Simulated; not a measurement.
# LuCrO₄: crystal structure

LuCrO₄ (space group I4₁/amd, No. 141); a = 6.956 Å and c = 6.117 Å. Cell and atoms were relaxed with PBEsol with D4 dispersion.

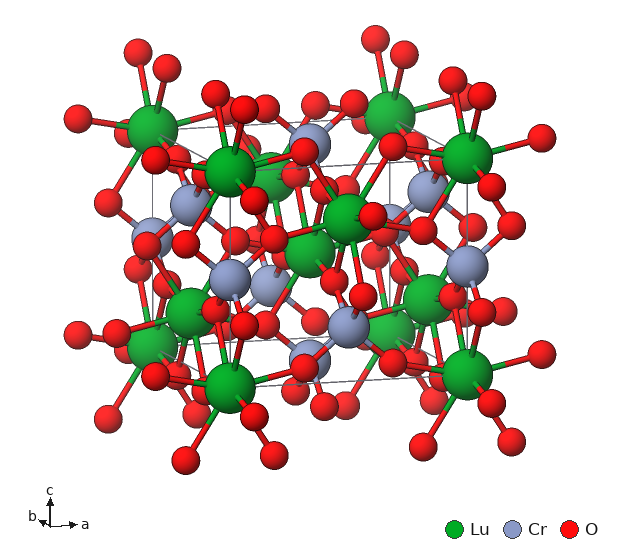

The frame is the conventional cell. Atoms beyond the cell are drawn where they complete the neighbours of those inside.

**How many O atoms surround each Lu, and how far away?** Eight O, four at 2.23 Å and four at 2.36 Å.

**How many O atoms surround each Cr, and how are they arranged?** Four O, at the corners of a distorted tetrahedron, 1.69 Å away.

**And seen from O: to which atoms is it bound?** To one Cr and two Lu.

Measured cost: 3.1 min on 4 threads of Intel Xeon Platinum 8175M at 2.50GHz (Skylake/Cascade Lake), shared host (cell relaxation, PBEsol-D4, spin-polarised, LuCrO4, 12 atoms, k-mesh 6×6×6, cutoff 420 eV).
